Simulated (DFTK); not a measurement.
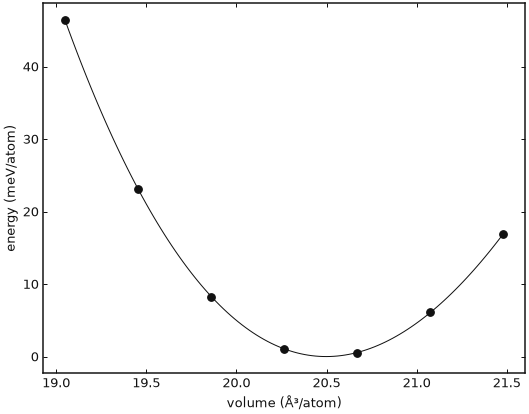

The plot gives the computed energy against volume for PtSe₂, space group P-3m1 (No. 164).

Starting cell:
```
CELL_PARAMETERS angstrom
3.72400 0.00000 0.00000
-1.86200 3.22508 0.00000
0.00000 0.00000 5.06200
ATOMIC_POSITIONS crystal
Pt 0.00000 0.00000 0.00000
Se 0.66667 0.33333 0.75000
Se 0.33333 0.66667 0.25000
```

Computed with DFTK 0.8.2: plane-wave DFT, no spin polarisation; energies at scaled volumes of the given cell, shape and fractions fixed, counted from the fit's minimum, third-order Birch-Murnaghan fit. Level: AM05.

```csv
setting,value
k mesh,5×5×3
occupations,Fermi–Dirac
smearing width,0.05 eV
potentials,spms pbe 1.0
wave cutoff,816.3 eV
```

From this curve and the settings, what does the calculation give for the pressure at the same points?

The pressure falls from 10.77 GPa at volume 19.05 Å³/atom to −5.50 GPa at 21.48 Å³/atom, and changes sign near 20.46 Å³/atom.

| volume (Å³/atom) | pressure (GPa) |
| --- | --- |
| 19.05 | 10.77 |
| 19.45 | 7.20 |
| 19.86 | 4.04 |
| 20.27 | 1.21 |
| 20.67 | −1.28 |
| 21.08 | −3.52 |
| 21.48 | −5.50 |

Keep in mind: spin-orbit coupling left out, heavy elements; shape and atomic fractions are frozen while scaling, which makes layered, chain and framework solids too stiff.

Run time: the AM05 equation of state behind this (3 atoms in its input) took 9.3 min of wall time on one thread of Intel Xeon Platinum 8488C (Sapphire Rapids). Command: `julia --threads=1 run.jl`. The host was shared with other jobs, which can slow a run.
